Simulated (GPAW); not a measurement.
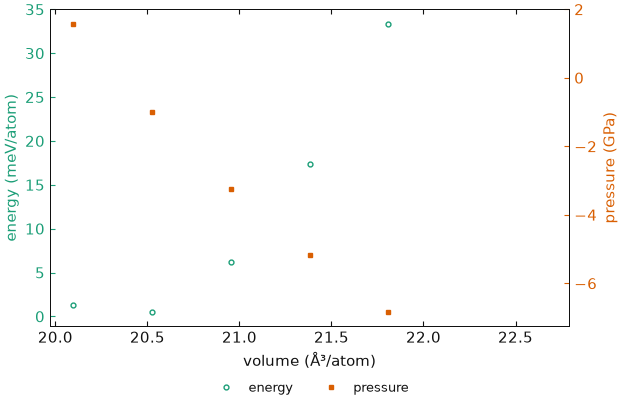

Plotted: energy and pressure against volume for Sn₂PdAu, space group P-3m1 (No. 164).

Cell as given: a = 4.163 Å, b = 4.163 Å, c = 5.698 Å, α = 90.00°, β = 90.00°, γ = 120.00°; 4 atoms.

How it was computed, with GPAW 26.7.0: PAW DFT in plane waves, on a grid or in atomic orbitals, no spin polarisation; energies at scaled volumes of the given cell, shape and fractions fixed, counted from the fit's minimum, third-order Birch-Murnaghan fit. Level: LDA.

| setting | value |
| --- | --- |
| k mesh | 5×5×3 |
| occupations | Fermi–Dirac |
| smearing width | 0.05 eV |
| potentials | GPAW PAW data sets (gpaw data 1.2.1) |
| wave cutoff | 600 eV |
| program settings | basis pw |

The points at volume 22.24 Å³/atom and 22.66 Å³/atom are left out of the plot. What values does the calculation give there?

| volume (Å³/atom) | energy (meV/atom) | pressure (GPa) |
| --- | --- | --- |
| 22.24 | 53.44 | −8.22 |
| 22.66 | 76.92 | −9.39 |

Note: coarse k mesh; spin-orbit coupling left out, heavy elements; shape and atomic fractions are frozen while scaling, which makes layered, chain and framework solids too stiff.

Timing: the LDA equation of state behind this (4 atoms in its input) took 3.7 min (wall time) on one thread of Arm Neoverse V2. The host was shared with other jobs, which can slow a run.
